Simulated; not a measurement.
**ErBi: single-point calculation (part 1 of 3)**

The run: single-point calculation of ErBi (Fm-3m, 2 atoms in the cell). Method and program: DFT, PBE, PAW with the program's default frozen-core files, fully relativistic files with spin-orbit coupling.

The structure derives from an entry of the Crystallography Open Database. It belongs to a series of runs on one base structure; here: spin-orbit coupling, moments along 001, PAW files. Figures and captions count atoms from 1; the log counts them from 0 in places.

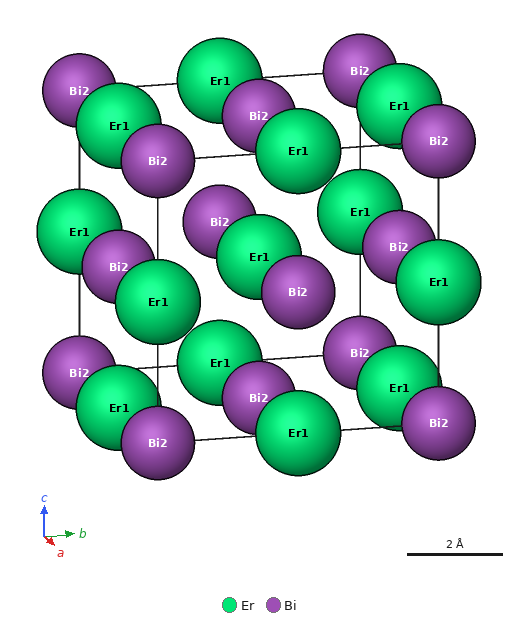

Figure 1. The structure as given in the input (spheres-only view of the cell 4 times as large as that of the calculation, set on its symmetry axes, seen slightly off an axis; atoms are numbered from 1 in the order of the input).

Input
```yaml
crystal:
  lattice:
    - [0.0, 3.093, 3.093]
    - [3.093, 0.0, 3.093]
    - [3.093, 3.093, 0.0]
  atoms:
    - { symbol: Er, position: [0.5, 0.5, 0.5], spin: 2.6, spin_axis: [0.0, 0.0, 1.0] }
    - { symbol: Bi, position: [0.0, 0.0, 0.0] }
magnetization:
  noncollinear: true
  spin_orbit: true
kpoints:
  mp_grid: { grid: [7, 7, 7] }
scf:
  occupations: { method: fermi_dirac, width: 0.1 }
  convergence: { dr2_threshold: 1.0e-09 }
  max_iter: 120
hamiltonian:
  xc: pbe
  pseudopotentials: { kind: paw_fr }
output:
  eigenvalues: false
  hubbard: { sites: [{ species: Er, l: f }] }
  write_density: true
  write_potential: true
  elf: true
  volumetric_format: npy
```

Launch command:
```bash
dft run input.yaml --threads 3 --pin off --max-ram 6144MiB --backend cpu --events-out ev --progress --plain --runs-dir out
```

What the program printed
```
settings of this run that can trade accuracy for cost: output.eigenvalues: false. Do not mix this run's numbers with those of runs without the same settings; the input reference describes each key
Er: projections on atomic orbitals take those of the free atom [Kr 4d10] 4f12 5s2 5p6 5d0 6s2, of charge +0.00 (hamiltonian.pseudopotentials.projection_atoms); the dataset's partial waves leave at most 2.3e-4 of an orbital's norm unspanned inside its sphere
Engine: dft, x86_64-unknown-linux-gnu
Pseudopotentials: kind: paw_fr
Pseudopotential: Er, paw_fr, valence charge 22, recommended cutoff 420 eV (normal), Er.paw#standard-fr
Pseudopotential: Bi, paw_fr, valence charge 15, recommended cutoff 420 eV (normal), Bi.paw#standard-fr
Functional definition: PBE
  parameter kappa = 0.804
  parameter beta = 0.06672455060314922
  exchange = pbe_x(kappa = kappa, mu = beta*pi^2/3)
  correlation = pbe_c(beta = beta)
Crystal: 2 atoms, lattice volume = 59.179 Å³
Basis set: ecut = 420 eV, 1139 PW (Γ)
Bands: 46, of which v1, the nominal top of the filled ones, is band 37 counted from 1 (36 counted from 0)
Symmetry: 8 space group operations + 8 with time reversal
Magnetic group: BNS 139.537 (UNI 1197), of the structure as read, at distance tolerance 3.9e-5 Å
k-points: 40 of 343 (time reversal used)
Projection manifold: j_resolved (fully-relativistic pseudo-atomic orbitals)
Non-local potential: Er, projectors of the file, l = 0: 3, l = 1: 4, l = 2: 4, l = 3: 6
Non-local potential: Bi, projectors of the file, l = 0: 2, l = 1: 4, l = 2: 4, l = 3: 4
PAW form: soft (Blöchl's): semilocal exchange-correlation on the pseudo side does not see the compensation charge
PAW one-centre angular grid: Er, 590 points (default); XC on 64 Gauss nodes
PAW one-centre angular grid: Bi, 590 points (default); XC on 96 Gauss nodes
Initial density: superposition of atomic densities (chi_scale 0.1, normalization cell, long waves kept (reshape's long-wave potential 0.00 eV rms))
Starting moments: Σ|m| = 2.6 μB on 1 of 2 sites
Initial wavefunctions: pseudopotential atomic-orbital guess
Functional: x = pbe(κ = 0.804, μ = 0.2195149727645171), c = pbe(β = 0.06672455060314922)
SCF iter   1: F=—  HF=-24544.633000 eV  |F-HF|=—  |Δ(HF+E_count)|=         —  Δρ=6.90e-2  dr2=2.43e0  dr2_m=6.78e-1  ethr=3.10e-3  |M|=2.30e0 ∫|m|=2.31e0 μB  |m|>n=0.0e0 m-floor=0.0e0 τ_xc=0.0e0 mc-row=0.0e0  β_m=0.30  ⟨swp⟩=6.8  Hψ=8429  notcnv=0  defer=1
Mixer restart at iter 1: flushing history
preconditioner: auto → Kerker (q_TF=auto, 2.523 Å⁻¹)  [metal: Δε(μ)=0.077 eV  Ē_g=13.671 eV  σ=0.100 eV  W_gap=0.19  n_scr=14 (ndim 8)  ℏωp=28.6 eV  f_vac=0.000  D(μ)=1.83/eV (n_scr^D=14)]
spin=Noncollinear: Kerker preconditioning applied to the charge; magnetization (m_x, m_y, m_z) channels mix plain (no charge-response kernel on spin).
SCF iter   2: F=—  HF=-24541.644392 eV  |F-HF|=—  |Δ(HF+E_count)|=    2.99e0  Δρ=5.29e-2  dr2=8.87e-1  dr2_m=3.99e-1  ethr=3.10e-3  |M|=2.31e0 ∫|m|=2.32e0 μB  |m|>n=0.0e0 m-floor=0.0e0 τ_xc=6.9e-4 mc-row=0.0e0  β_m=0.56  ⟨swp⟩=3.1  Hψ=3356  notcnv=0  defer=51
SCF iter   3: F=—  HF=-24542.134596 eV  |F-HF|=—  |Δ(HF+E_count)|=   4.90e-1  Δρ=2.72e-2  dr2=4.94e-1  dr2_m=1.78e-2  ethr=2.40e-3  |M|=2.26e0 ∫|m|=2.28e0 μB  |m|>n=0.0e0 m-floor=0.0e0 τ_xc=8.8e-4 mc-row=0.0e0  β_m=0.47  ⟨swp⟩=4.5  Hψ=5004  notcnv=0  defer=45
SCF iter   4: F=—  HF=-24541.242471 eV  |F-HF|=—  |Δ(HF+E_count)|=   8.92e-1  Δρ=7.03e-3  dr2=1.62e-2  dr2_m=1.22e-3  ethr=1.33e-3  |M|=2.31e0 ∫|m|=2.32e0 μB  |m|>n=0.0e0 m-floor=0.0e0 τ_xc=4.8e-4 mc-row=0.0e0  β_m=0.74  ⟨swp⟩=4.7  Hψ=4184  notcnv=0  defer=49
SCF iter   5: F=—  HF=-24541.285505 eV  |F-HF|=—  |Δ(HF+E_count)|=   4.30e-2  Δρ=7.10e-3  dr2=2.69e-2  dr2_m=4.19e-3  ethr=4.39e-5  |M|=2.35e0 ∫|m|=2.37e0 μB  |m|>n=0.0e0 m-floor=0.0e0 τ_xc=5.3e-4 mc-row=0.0e0  β_m=0.74  ⟨swp⟩=3.5  Hψ=4283  notcnv=0  defer=12
SCF iter   6: F=—  HF=-24541.198699 eV  |F-HF|=—  |Δ(HF+E_count)|=   8.68e-2  Δρ=3.34e-3  dr2=1.21e-2  dr2_m=1.07e-3  ethr=4.39e-5  |M|=2.40e0 ∫|m|=2.42e0 μB  |m|>n=0.0e0 m-floor=0.0e0 τ_xc=5.0e-4 mc-row=0.0e0  β_m=0.87  ⟨swp⟩=2.2  Hψ=3654  notcnv=0  defer=12
SCF iter   7: F=—  HF=-24541.172615 eV  |F-HF|=—  |Δ(HF+E_count)|=   2.61e-2  Δρ=7.34e-4  dr2=3.11e-4  dr2_m=7.31e-5  ethr=3.28e-5  |M|=2.41e0 ∫|m|=2.42e0 μB  |m|>n=0.0e0 m-floor=0.0e0 τ_xc=5.3e-4 mc-row=0.0e0  β_m=0.93  ⟨swp⟩=2.2  Hψ=3832  notcnv=0  defer=12
SCF iter   8: F=—  HF=-24541.171024 eV  |F-HF|=—  |Δ(HF+E_count)|=         —  Δρ=1.18e-2  dr2=7.59e-3  dr2_m=2.33e-2  ethr=8.40e-7  |M|=2.44e0 ∫|m|=2.45e0 μB  |m|>n=0.0e0 m-floor=0.0e0 τ_xc=5.3e-4 mc-row=0.0e0  β_m=0.93  ⟨swp⟩=2.6  Hψ=3760  notcnv=0  defer=12
Mixer restart at iter 8: flushing history
SCF iter   9: F=—  HF=-24541.339749 eV  |F-HF|=—  |Δ(HF+E_count)|=   1.69e-1  Δρ=7.81e-3  dr2=1.44e-3  dr2_m=8.65e-3  ethr=8.40e-7  |M|=2.38e0 ∫|m|=2.40e0 μB  |m|>n=0.0e0 m-floor=0.0e0 τ_xc=1.9e-3 mc-row=0.0e0  β_m=0.97  ⟨swp⟩=5.7  Hψ=6100  notcnv=0  defer=12
SCF iter  10: F=—  HF=-24541.368869 eV  |F-HF|=—  |Δ(HF+E_count)|=   2.91e-2  Δρ=4.78e-3  dr2=4.32e-3  dr2_m=3.33e-3  ethr=8.40e-7  |M|=2.34e0 ∫|m|=2.37e0 μB  |m|>n=0.0e0 m-floor=0.0e0 τ_xc=2.6e-3 mc-row=0.0e0  β_m=0.98  ⟨swp⟩=3.0  Hψ=5261  notcnv=0  defer=12
SCF iter  11: F=—  HF=-24541.427006 eV  |F-HF|=—  |Δ(HF+E_count)|=   5.81e-2  Δρ=7.69e-3  dr2=2.46e-2  dr2_m=2.92e-3  ethr=8.40e-7  |M|=2.30e0 ∫|m|=2.33e0 μB  |m|>n=0.0e0 m-floor=0.0e0 τ_xc=3.1e-3 mc-row=0.0e0  β_m=0.58  ⟨swp⟩=6.0  Hψ=7509  notcnv=0  defer=15  recentre
SCF iter  12: F=—  HF=-24541.370436 eV  |F-HF|=—  |Δ(HF+E_count)|=   5.66e-2  Δρ=1.08e-3  dr2=2.82e-4  dr2_m=2.78e-4  ethr=8.40e-7  |M|=2.31e0 ∫|m|=2.34e0 μB  |m|>n=0.0e0 m-floor=0.0e0 τ_xc=3.2e-3 mc-row=0.0e0  β_m=0.87  ⟨swp⟩=5.5  Hψ=6533  notcnv=0  defer=25
SCF iter  13: F=—  HF=-24541.370331 eV  |F-HF|=—  |Δ(HF+E_count)|=   1.05e-4  Δρ=7.54e-4  dr2=2.52e-5  dr2_m=9.38e-5  ethr=7.61e-7  |M|=2.30e0 ∫|m|=2.33e0 μB  |m|>n=0.0e0 m-floor=0.0e0 τ_xc=3.2e-3 mc-row=0.0e0  β_m=0.94  ⟨swp⟩=2.0  Hψ=3393  notcnv=0  defer=22
SCF iter  14: F=—  HF=-24541.370617 eV  |F-HF|=—  |Δ(HF+E_count)|=         —  Δρ=3.56e-4  dr2=4.11e-5  dr2_m=1.77e-5  ethr=6.82e-8  |M|=2.29e0 ∫|m|=2.32e0 μB  |m|>n=0.0e0 m-floor=0.0e0 τ_xc=3.4e-3 mc-row=0.0e0  β_m=0.94  ⟨swp⟩=3.0  Hψ=4794  notcnv=0  defer=22
Mixer restart at iter 14: flushing history
SCF iter  15: F=—  HF=-24541.370789 eV  |F-HF|=—  |Δ(HF+E_count)|=   1.71e-4  Δρ=1.84e-3  dr2=1.74e-3  dr2_m=3.02e-4  ethr=6.82e-8  |M|=2.30e0 ∫|m|=2.33e0 μB  |m|>n=0.0e0 m-floor=0.0e0 τ_xc=3.3e-3 mc-row=0.0e0  β_m=0.28  ⟨swp⟩=3.0  Hψ=4009  notcnv=0  defer=22  recentre
SCF iter  16: F=—  HF=-24541.370622 eV  |F-HF|=—  |Δ(HF+E_count)|=   1.66e-4  Δρ=4.06e-4  dr2=7.40e-5  dr2_m=2.28e-5  ethr=6.82e-8  |M|=2.29e0 ∫|m|=2.32e0 μB  |m|>n=0.0e0 m-floor=0.0e0 τ_xc=3.4e-3 mc-row=0.0e0  β_m=0.12  ⟨swp⟩=3.0  Hψ=4018  notcnv=0  defer=22
SCF iter  17: F=—  HF=-24541.370617 eV  |F-HF|=—  |Δ(HF+E_count)|=   4.73e-6  Δρ=9.38e-5  dr2=4.48e-7  dr2_m=1.45e-6  ethr=6.82e-8  |M|=2.29e0 ∫|m|=2.32e0 μB  |m|>n=0.0e0 m-floor=0.0e0 τ_xc=3.4e-3 mc-row=0.0e0  β_m=0.14  ⟨swp⟩=2.0  Hψ=2429  notcnv=0  defer=22
SCF iter  18: F=—  HF=-24541.370619 eV  |F-HF|=—  |Δ(HF+E_count)|=   1.62e-6  Δρ=3.61e-5  dr2=3.73e-7  dr2_m=2.82e-7  ethr=1.21e-9  |M|=2.29e0 ∫|m|=2.32e0 μB  |m|>n=0.0e0 m-floor=0.0e0 τ_xc=3.4e-3 mc-row=0.0e0  β_m=0.54  ⟨swp⟩=2.1  Hψ=3340  notcnv=0  defer=22
SCF iter  19: F=—  HF=-24541.370620 eV  |F-HF|=—  |Δ(HF+E_count)|=   1.22e-6  Δρ=4.42e-5  dr2=1.02e-6  dr2_m=1.68e-7  ethr=1.01e-9  |M|=2.29e0 ∫|m|=2.32e0 μB  |m|>n=0.0e0 m-floor=0.0e0 τ_xc=3.3e-3 mc-row=0.0e0  β_m=0.77  ⟨swp⟩=2.0  Hψ=3311  notcnv=0  defer=22
SCF iter  20: F=—  HF=-24541.370620 eV  |F-HF|=—  |Δ(HF+E_count)|=   1.53e-7  Δρ=5.25e-5  dr2=1.51e-6  dr2_m=1.87e-7  ethr=1.01e-9  |M|=2.29e0 ∫|m|=2.32e0 μB  |m|>n=0.0e0 m-floor=0.0e0 τ_xc=3.3e-3 mc-row=0.0e0  β_m=0.65  ⟨swp⟩=1.0  Hψ=1811  notcnv=0  defer=22
SCF iter  21: F=—  HF=-24541.370620 eV  |F-HF|=—  |Δ(HF+E_count)|=   1.34e-7  Δρ=7.95e-6  dr2=8.74e-9  dr2_m=8.60e-9  ethr=1.01e-9  |M|=2.29e0 ∫|m|=2.32e0 μB  |m|>n=0.0e0 m-floor=0.0e0 τ_xc=3.3e-3 mc-row=0.0e0  β_m=0.83  ⟨swp⟩=2.0  Hψ=2447  notcnv=0  defer=22
SCF iter  22: F=—  HF=-24541.370620 eV  |F-HF|=—  |Δ(HF+E_count)|=   6.28e-9  Δρ=4.98e-6  dr2=9.68e-9  dr2_m=3.38e-9  ethr=2.36e-11  |M|=2.29e0 ∫|m|=2.32e0 μB  |m|>n=0.0e0 m-floor=0.0e0 τ_xc=3.3e-3 mc-row=0.0e0  β_m=0.91  ⟨swp⟩=2.0  Hψ=3388  notcnv=0  defer=22
SCF iter  23: F=-24541.370620 eV  HF=-24541.370620 eV  |F-HF|=2.40e-10  |Δ(HF+E_count)|=  3.31e-10  Δρ=1.03e-6  dr2=1.22e-10  dr2_m=1.47e-10  ethr=2.70e-12  |M|=2.29e0 ∫|m|=2.32e0 μB  |m|>n=0.0e0 m-floor=0.0e0 τ_xc=3.4e-3 mc-row=0.0e0  ⟨swp⟩=3.0  Hψ=6169  notcnv=0
SCF 1 converged in 23 iterations: F = -24541.370620 eV  dr2 = 1.22e-10
  greatest PAW one-centre occupation: 0.993 electrons in one spin orbital (limit 2), on the Er atom at site 0 (counted from 0), in its partial waves of l = 0
Symmetry: 4 space group operations + 4 with time reversal
k-points: 64 of 343 (time reversal used)
Projection manifold: j_resolved (fully-relativistic pseudo-atomic orbitals)
```
